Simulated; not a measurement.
**Geometry relaxation of C7H7F6GaO2 (part 1 of 3)**

C7H7F6GaO2 (GaMe2(hfac)), computed with RKS PBE-D4/def2-SVP.

The geometry: GFN2-xTB start. Figures and captions count atoms from 1; the log counts them from 0 in places.

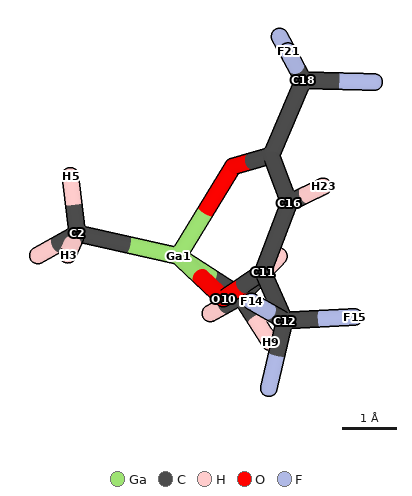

The starting structure (stick view, seen at a tilt; atoms are numbered from 1 in the order of the input). Sticks mark near contacts.

Key numbers:

```json
{"quantity": "outcome", "value": "converged"}
{"quantity": "total energy", "value": "−80085.0942 eV"}
{"quantity": "mean-field energy", "value": "−80084.3941 eV"}
{"quantity": "dispersion energy", "value": "−0.7001 eV"}
{"quantity": "HOMO", "value": "−6.41 eV"}
{"quantity": "LUMO", "value": "−3.69 eV"}
{"quantity": "largest force (length of the vector) at the end", "value": "0.028 eV/Å"}
{"quantity": "dipole moment", "value": "0.62 D"}
{"quantity": "hardware", "value": "2 CPU threads and a GPU, shared host"}
{"quantity": "wall time", "value": "86 s (CPU time 1.9 min)"}
{"quantity": "peak memory", "value": "0.91 GiB"}
```

Input file:
```yaml
crystal:
  periodic: [false, false, false]
  atoms:
    - {symbol: Ga, position_ang: [1.437400, -0.047690, 1.148700]}
    - {symbol: C, position_ang: [0.680090, 0.003750, 3.036720]}
    - {symbol: H, position_ang: [-0.032370, 0.827920, 3.118320]}
    - {symbol: H, position_ang: [1.452390, 0.136420, 3.794570]}
    - {symbol: H, position_ang: [0.153620, -0.931850, 3.239520]}
    - {symbol: C, position_ang: [3.131230, -0.143130, 0.025690]}
    - {symbol: H, position_ang: [3.092360, -1.026510, -0.615790]}
    - {symbol: H, position_ang: [4.033860, -0.197160, 0.634450]}
    - {symbol: H, position_ang: [3.193020, 0.744630, -0.607960]}
    - {symbol: O, position_ang: [0.300860, 1.355940, 0.130960]}
    - {symbol: C, position_ang: [-0.674640, 1.226780, -0.636240]}
    - {symbol: C, position_ang: [-1.290110, 2.533400, -1.187790]}
    - {symbol: F, position_ang: [-0.510790, 3.587130, -0.962660]}
    - {symbol: F, position_ang: [-2.477770, 2.780030, -0.615260]}
    - {symbol: F, position_ang: [-1.505030, 2.464660, -2.508160]}
    - {symbol: C, position_ang: [-1.288530, 0.045960, -1.041680]}
    - {symbol: C, position_ang: [-0.805160, -1.172630, -0.575290]}
    - {symbol: C, position_ang: [-1.547520, -2.428800, -1.086790]}
    - {symbol: F, position_ang: [-1.095200, -3.543600, -0.520930]}
    - {symbol: F, position_ang: [-1.409610, -2.564190, -2.413550]}
    - {symbol: F, position_ang: [-2.862800, -2.355520, -0.840970]}
    - {symbol: O, position_ang: [0.154840, -1.369560, 0.196700]}
    - {symbol: H, position_ang: [-2.130130, 0.074010, -1.712560]}
basis:
  gaussian: {orbitals: def2-SVP}
hamiltonian: {xc: pbe, dispersion: d4}
scf: {lower_state_search: "off"}
output: {orbitals: {seedname: orbitals}}
relax: {f_tol: 0.03, max_steps: 70}
```

Command:
```bash
dft run in.yaml --threads 2 --pin off --events-out ev --progress --plain --max-ram 32768MiB --backend cuda --devices 0, --max-vram 18GiB
```

Output:
```
Functional definition: PBE
  name "PBE"
  cite "Perdew, Burke & Ernzerhof, Phys. Rev. Lett. 77, 3865 (1996) doi:10.1103/PhysRevLett.77.3865"
  parent pbe
  parameter kappa = 0.804
  parameter beta = 0.06672455060314922
  exchange = pbe_x(kappa = kappa, mu = beta*pi^2/3)
  correlation = pbe_c(beta = beta)
these checks for a lower state are left out or cut short: stability, starts, cluster_reference, orbital_swaps, neighbouring_geometries, increment
3041 factors; their error is unknown
mean field evaluation 1: about -80059.4401 eV, gradient 1.1e2 eV
mean field evaluation 2: about -80022.6717 eV, gradient 1.7e2 eV
mean field evaluation 4: about -80083.5294 eV, gradient 1.9e1 eV
mean field evaluation 8: about -80084.2415 eV, gradient 4.9e-1 eV
mean field evaluation 16: about -80084.0502 eV, gradient 8.2e-3 eV
mean field -80084.05020564 eV, -2943.0345621383 hartree, gradient 9.3e-6 eV, S^2 0.000000; 0 other end points of the search recorded, 0 dependent functions left out
the calculation of the forces begins
reference -80084.05024906 eV, -2943.0345637341 hartree; 75, 75 occupied and 202, 202 virtual orbitals, 3041 factors
relax step   1: F+E_penalty+E_count = -80084.74468109 eV  Δ(F+E_penalty+E_count) = +0.000e0 eV  max|allowed force component| = 1.269e0 eV/Å  Δτ_max = 0.0000 Å  (23 SCF iters, accepted)
these checks for a lower state are left out or cut short: stability, starts, cluster_reference, orbital_swaps, neighbouring_geometries, increment
3041 factors; their error is unknown
mean field evaluation 32: about -80084.2827 eV, gradient 1.7e-6 eV
mean field -80084.28273976 eV, -2943.0431076098 hartree, gradient 2.0e-6 eV, S^2 0.000000; 0 other end points of the search recorded, 0 dependent functions left out
[... from here on the field's lines of each further geometry are left out, up to the last ...]
relax step   2: F+E_penalty+E_count = -80084.98119666 eV  Δ(F+E_penalty+E_count) = -2.365e-1 eV  max|allowed force component| = 4.978e-1 eV/Å  Δτ_max = 0.1023 Å  (22 SCF iters, accepted)
relax step   3: F+E_penalty+E_count = -80085.01342752 eV  Δ(F+E_penalty+E_count) = -3.223e-2 eV  max|allowed force component| = 1.193e-1 eV/Å  Δτ_max = 0.0754 Å  (22 SCF iters, accepted)
relax step   4: F+E_penalty+E_count = -80085.01666687 eV  Δ(F+E_penalty+E_count) = -3.239e-3 eV  max|allowed force component| = 3.188e-2 eV/Å  Δτ_max = 0.0401 Å  (22 SCF iters, accepted)
relax step   5: F+E_penalty+E_count = -80085.01853402 eV  Δ(F+E_penalty+E_count) = -1.867e-3 eV  max|allowed force component| = 1.014e-1 eV/Å  Δτ_max = 0.0400 Å  (22 SCF iters, accepted)
relax step   6: F+E_penalty+E_count = -80085.02125082 eV  Δ(F+E_penalty+E_count) = -2.717e-3 eV  max|allowed force component| = 2.484e-1 eV/Å  Δτ_max = 0.1617 Å  (21 SCF iters, accepted)
relax step   7: F+E_penalty+E_count = -80085.02519858 eV  Δ(F+E_penalty+E_count) = -3.948e-3 eV  max|allowed force component| = 1.123e-1 eV/Å  Δτ_max = 0.0237 Å  (23 SCF iters, accepted)
relax step   8: F+E_penalty+E_count = -80085.03399237 eV  Δ(F+E_penalty+E_count) = -8.794e-3 eV  max|allowed force component| = 9.263e-2 eV/Å  Δτ_max = 0.2000 Å  (28 SCF iters, accepted)
relax step   9: F+E_penalty+E_count = -80085.04049113 eV  Δ(F+E_penalty+E_count) = -6.499e-3 eV  max|allowed force component| = 1.018e-1 eV/Å  Δτ_max = 0.1220 Å  (20 SCF iters, accepted)
relax step  10: F+E_penalty+E_count = -80085.03934229 eV  Δ(F+E_penalty+E_count) = +1.149e-3 eV  max|allowed force component| = 2.283e-1 eV/Å  Δτ_max = 0.0877 Å  (22 SCF iters, rejected (line search))
relax step  11: F+E_penalty+E_count = -80085.04441325 eV  Δ(F+E_penalty+E_count) = -3.922e-3 eV  max|allowed force component| = 2.418e-2 eV/Å  Δτ_max = 0.0429 Å  (23 SCF iters, accepted)
relax step  12: F+E_penalty+E_count = -80085.04748675 eV  Δ(F+E_penalty+E_count) = -3.073e-3 eV  max|allowed force component| = 1.955e-1 eV/Å  Δτ_max = 0.0975 Å  (20 SCF iters, accepted)
relax step  13: F+E_penalty+E_count = -80085.05076293 eV  Δ(F+E_penalty+E_count) = -3.276e-3 eV  max|allowed force component| = 1.226e-1 eV/Å  Δτ_max = 0.0279 Å  (22 SCF iters, accepted)
relax step  14: F+E_penalty+E_count = -80085.05677481 eV  Δ(F+E_penalty+E_count) = -6.012e-3 eV  max|allowed force component| = 1.704e-1 eV/Å  Δτ_max = 0.1057 Å  (20 SCF iters, accepted)
relax step  15: F+E_penalty+E_count = -80085.05968516 eV  Δ(F+E_penalty+E_count) = -2.910e-3 eV  max|allowed force component| = 2.017e-1 eV/Å  Δτ_max = 0.0658 Å  (21 SCF iters, accepted)
relax step  16: F+E_penalty+E_count = -80085.06327767 eV  Δ(F+E_penalty+E_count) = -3.593e-3 eV  max|allowed force component| = 1.818e-1 eV/Å  Δτ_max = 0.0497 Å  (22 SCF iters, accepted)
relax step  17: F+E_penalty+E_count = -80085.06769072 eV  Δ(F+E_penalty+E_count) = -4.413e-3 eV  max|allowed force component| = 1.861e-1 eV/Å  Δτ_max = 0.0952 Å  (21 SCF iters, accepted)
relax step  18: F+E_penalty+E_count = -80085.07128146 eV  Δ(F+E_penalty+E_count) = -3.591e-3 eV  max|allowed force component| = 1.879e-1 eV/Å  Δτ_max = 0.0547 Å  (22 SCF iters, accepted)
relax step  19: F+E_penalty+E_count = -80085.07446428 eV  Δ(F+E_penalty+E_count) = -3.183e-3 eV  max|allowed force component| = 1.481e-1 eV/Å  Δτ_max = 0.0461 Å  (21 SCF iters, accepted)
relax step  20: F+E_penalty+E_count = -80085.07854425 eV  Δ(F+E_penalty+E_count) = -4.080e-3 eV  max|allowed force component| = 8.245e-2 eV/Å  Δτ_max = 0.0708 Å  (22 SCF iters, accepted)
relax step  21: F+E_penalty+E_count = -80085.07921126 eV  Δ(F+E_penalty+E_count) = -6.670e-4 eV  max|allowed force component| = 2.226e-1 eV/Å  Δτ_max = 0.1124 Å  (22 SCF iters, accepted)
relax step  22: F+E_penalty+E_count = -80085.08320019 eV  Δ(F+E_penalty+E_count) = -3.989e-3 eV  max|allowed force component| = 6.573e-2 eV/Å  Δτ_max = 0.0131 Å  (23 SCF iters, accepted)
relax step  23: F+E_penalty+E_count = -80085.08500235 eV  Δ(F+E_penalty+E_count) = -1.802e-3 eV  max|allowed force component| = 5.021e-2 eV/Å  Δτ_max = 0.0509 Å  (22 SCF iters, accepted)
relax step  24: F+E_penalty+E_count = -80085.08318050 eV  Δ(F+E_penalty+E_count) = +1.822e-3 eV  max|allowed force component| = 3.268e-1 eV/Å  Δτ_max = 0.1491 Å  (21 SCF iters, rejected (line search))
relax step  25: F+E_penalty+E_count = -80085.08531233 eV  Δ(F+E_penalty+E_count) = -3.100e-4 eV  max|allowed force component| = 1.004e-1 eV/Å  Δτ_max = 0.0745 Å  (22 SCF iters, accepted)
relax step  26: F+E_penalty+E_count = -80085.08848981 eV  Δ(F+E_penalty+E_count) = -3.177e-3 eV  max|allowed force component| = 1.247e-1 eV/Å  Δτ_max = 0.0974 Å  (21 SCF iters, accepted)
relax step  27: F+E_penalty+E_count = -80085.08993159 eV  Δ(F+E_penalty+E_count) = -1.442e-3 eV  max|allowed force component| = 6.948e-2 eV/Å  Δτ_max = 0.0156 Å  (22 SCF iters, accepted)
relax step  28: F+E_penalty+E_count = -80085.09168116 eV  Δ(F+E_penalty+E_count) = -1.750e-3 eV  max|allowed force component| = 1.425e-2 eV/Å  Δτ_max = 0.0530 Å  (22 SCF iters, accepted)
relax step  29: F+E_penalty+E_count = -80085.09011080 eV  Δ(F+E_penalty+E_count) = +1.570e-3 eV  max|allowed force component| = 2.496e-1 eV/Å  Δτ_max = 0.1400 Å  (20 SCF iters, rejected (line search))
relax step  30: F+E_penalty+E_count = -80085.09292787 eV  Δ(F+E_penalty+E_count) = -1.247e-3 eV  max|allowed force component| = 4.553e-2 eV/Å  Δτ_max = 0.0691 Å  (22 SCF iters, accepted)
relax step  31: F+E_penalty+E_count = -80085.09202303 eV  Δ(F+E_penalty+E_count) = +9.048e-4 eV  max|allowed force component| = 1.757e-1 eV/Å  Δτ_max = 0.0978 Å  (21 SCF iters, rejected (line search))
relax step  32: F+E_penalty+E_count = -80085.07979702 eV  Δ(F+E_penalty+E_count) = +1.313e-2 eV  max|allowed force component| = 4.236e-1 eV/Å  Δτ_max = 0.0489 Å  (22 SCF iters, rejected (line search))
the calculation of the forces begins
reference -80084.39343813 eV, -2943.0471756997 hartree; 75, 75 occupied and 202, 202 virtual orbitals, 3041 factors
relax step  33: F+E_penalty+E_count = -80085.09353298 eV  Δ(F+E_penalty+E_count) = -6.051e-4 eV  max|allowed force component| = 8.485e-3 eV/Å  Δτ_max = 0.0244 Å  (23 SCF iters, accepted)
these checks for a lower state are left out or cut short: stability, starts, cluster_reference, orbital_swaps, neighbouring_geometries, increment
3041 factors; their error is unknown
mean field evaluation 256: about -80084.3940 eV, gradient 2.0e-3 eV
mean field -80084.39404952 eV, -2943.0471981678 hartree, gradient 1.6e-6 eV, S^2 0.000000; 0 other end points of the search recorded, 0 dependent functions left out
the calculation of the forces begins
reference -80084.39409275 eV, -2943.0471997565 hartree; 75, 75 occupied and 202, 202 virtual orbitals, 3041 factors
relax step  34: F+E_penalty+E_count = -80085.09418414 eV  Δ(F+E_penalty+E_count) = -6.512e-4 eV  max|allowed force component| = 2.290e-2 eV/Å  Δτ_max = 0.0499 Å  (22 SCF iters, accepted)
```

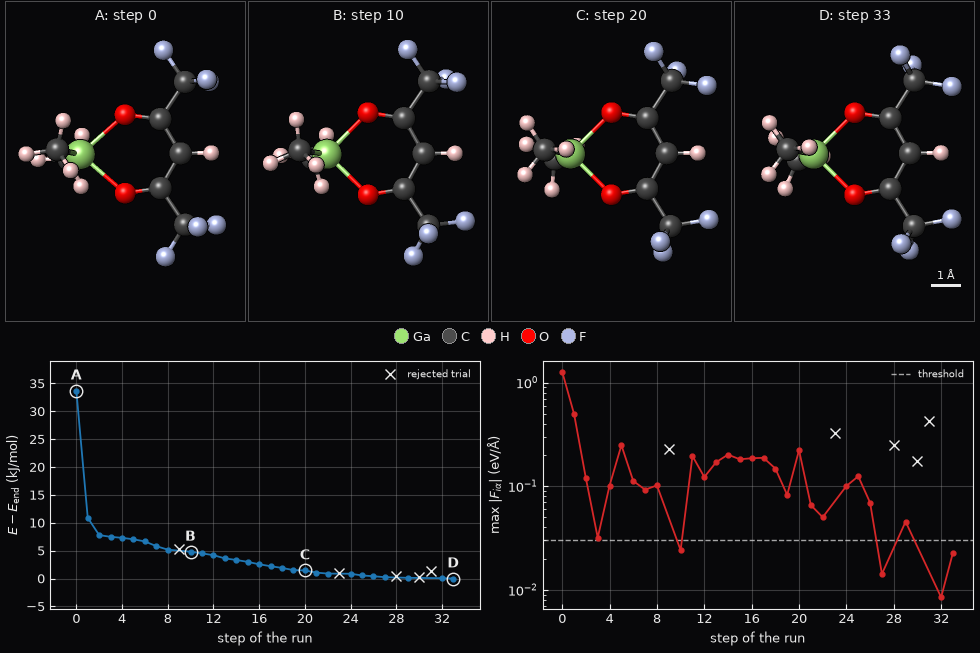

Frames of the relaxation (ball-and-stick view, seen on its broad side) above the curves, on which the letters mark them (the first geometry is step 0 here and step 1 in the log).

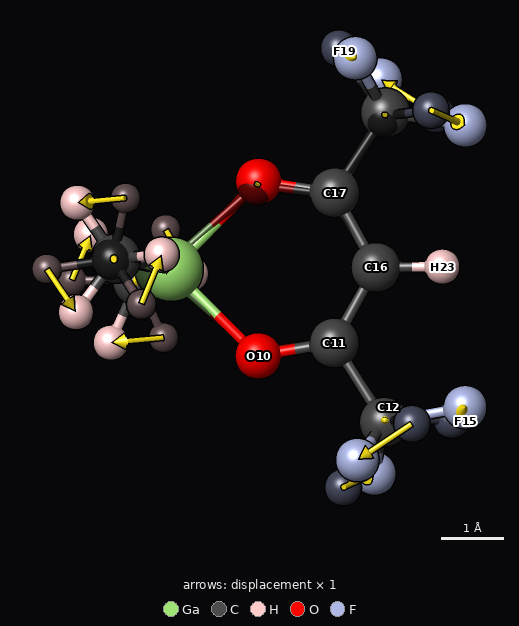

Start (faint) and end (solid) with the displacements as yellow arrows, at true length (ball-and-stick view, seen on its broad side). The two geometries are laid on each other by the best rigid fit. F20 moves most after the best rigid fit: 1.10 Å. By element the largest moves are F 1.10 Å, H 0.93 Å, Ga 0.15 Å, C 0.13 Å, O 0.09 Å. Among the contacts that change: Ga1–C6 2.035 → 1.965 Å, Ga1–C2 2.035 → 1.966 Å, Ga1–O10 2.073 → 2.022 Å, C17–O22 1.248 → 1.271 Å. Among the angles that change: C2–Ga1–C6 145.4° → 136.4°, O10–Ga1–O22 82.4° → 90.1°, Ga1–O10–C11 131.3° → 125.9°. Over 33 geometry steps the energy falls by 33.7 kJ/mol. The largest force component goes from 1.3 to 0.023 eV/Å. The line search rejected the trial steps at points 9, 23, 28, 30, 31 (counted from 0) and went back. (Atoms are counted from 1 in the order of the input.)

```
Total energy: -80085.09422737 eV, -2943.0729292292 hartree
Atom 0 at     1.327145    -0.052667     1.044308 Å, force     0.000269     0.001827     0.002562 eV/Å
Atom 1 at     0.729274    -0.022808     2.916494 Å, force    -0.000079    -0.001095    -0.001034 eV/Å
Atom 2 at    -0.375982     0.033306     2.965818 Å, force     0.000647    -0.000029    -0.000083 eV/Å
Atom 3 at     1.148387     0.853401     3.450241 Å, force     0.000282    -0.000009     0.000289 eV/Å
Atom 4 at     1.057182    -0.938355     3.448128 Å, force     0.000128     0.000264    -0.000052 eV/Å
Atom 5 at     3.050644    -0.116169     0.102945 Å, force     0.016951    -0.000369    -0.008897 eV/Å
Atom 6 at     2.891872    -0.302677    -0.978046 Å, force     0.004299     0.006520     0.021877 eV/Å
Atom 7 at     3.698097    -0.920288     0.507394 Å, force    -0.012547     0.016460    -0.012082 eV/Å
Atom 8 at     3.586979     0.848083     0.216348 Å, force    -0.007753    -0.021282    -0.001969 eV/Å
Atom 9 at     0.280460     1.418826     0.134298 Å, force    -0.005692    -0.000847     0.006006 eV/Å
Atom 10 at    -0.727895     1.258552    -0.622328 Å, force     0.013474     0.002053    -0.016657 eV/Å
Atom 11 at    -1.326544     2.588770    -1.130076 Å, force    -0.002714     0.001056     0.004034 eV/Å
Atom 12 at    -0.393098     3.280657    -1.810026 Å, force    -0.004631    -0.004699     0.002724 eV/Å
Atom 13 at    -1.730388     3.334563    -0.083978 Å, force     0.000525     0.001331    -0.002657 eV/Å
Atom 14 at    -2.385996     2.396639    -1.944484 Å, force     0.002258     0.001345     0.001413 eV/Å
Atom 15 at    -1.320329     0.047584    -1.026120 Å, force    -0.002901    -0.000985    -0.000060 eV/Å
Atom 16 at    -0.824165    -1.204721    -0.618408 Å, force    -0.004116    -0.003630     0.011130 eV/Å
Atom 17 at    -1.513038    -2.485377    -1.139101 Å, force    -0.000711    -0.011428    -0.006262 eV/Å
Atom 18 at    -1.879696    -3.264158    -0.104597 Å, force     0.003729     0.015285    -0.022898 eV/Å
Atom 19 at    -0.653204    -3.179728    -1.910871 Å, force    -0.017778     0.006729     0.014681 eV/Å
Atom 20 at    -2.612704    -2.212990    -1.874159 Å, force     0.018013    -0.009393     0.010919 eV/Å
Atom 21 at     0.164017    -1.440868     0.144971 Å, force    -0.001516     0.000214    -0.004618 eV/Å
Atom 22 at    -2.191007     0.080415    -1.688752 Å, force    -0.000139     0.000682     0.001635 eV/Å
Dipole moment:     0.093366    -0.002757     0.088585 e Å
Checks for a lower state left out: stability, starts, cluster_reference, orbital_swaps, neighbouring_geometries, increment
```

Trajectory as extended XYZ (Å, eV, eV/Å), 21 of the 34 frames kept, from step=1 to step=34:
```
23
Properties=species:S:1:pos:R:3:forces:R:3 step=1 energy=-80084.74468
Ga    1.4374   -0.0477    1.1487   -0.4382   0.0055  -0.3551
C     0.6801    0.0037    3.0367    0.5962  -0.0228  -1.0923
H    -0.0324    0.8279    3.1183   -0.3222   0.4042  -0.0693
H     1.4524    0.1364    3.7946    0.4509   0.0725   0.3581
H     0.1536   -0.9318    3.2395   -0.2336  -0.4739   0.0008
C     3.1312   -0.1431    0.0257   -0.9455   0.0540   0.8081
H     3.0924   -1.0265   -0.6158   -0.1200  -0.4368  -0.2703
H     4.0339   -0.1972    0.6344    0.4474  -0.0276   0.3724
H     3.1930    0.7446   -0.6080   -0.0656   0.4488  -0.2673
O     0.3009    1.3559    0.1310    1.2693   0.3842   1.0170
C    -0.6746    1.2268   -0.6362   -0.7703   0.4140  -0.6990
C    -1.2901    2.5334   -1.1878    0.0599   0.3145   0.0539
F    -0.5108    3.5871   -0.9627    0.5363   0.3177   0.2206
F    -2.4778    2.7800   -0.6153   -0.5371  -0.1268   0.4400
F    -1.5050    2.4647   -2.5082   -0.0069  -0.3265  -0.6553
C    -1.2885    0.0460   -1.0417    0.1956  -0.0008   0.1603
C    -0.8052   -1.1726   -0.5753   -0.8593  -0.3633  -0.6059
C    -1.5475   -2.4288   -1.0868    0.0517  -0.3284   0.0454
F    -1.0952   -3.5436   -0.5209    0.3813  -0.3606   0.4011
F    -1.4096   -2.5642   -2.4135    0.2333   0.1834  -0.6514
F    -2.8628   -2.3555   -0.8410   -0.6080   0.3133   0.2431
O     0.1548   -1.3696    0.1967    1.2337  -0.4690   0.9964
H    -2.1301    0.0740   -1.7126   -0.5490   0.0243  -0.4513
```

Hardware used: one NVIDIA H100 GPU, with 2 threads of AMD EPYC 7R13. The machine and GPU were shared with other jobs. The program was a development build.
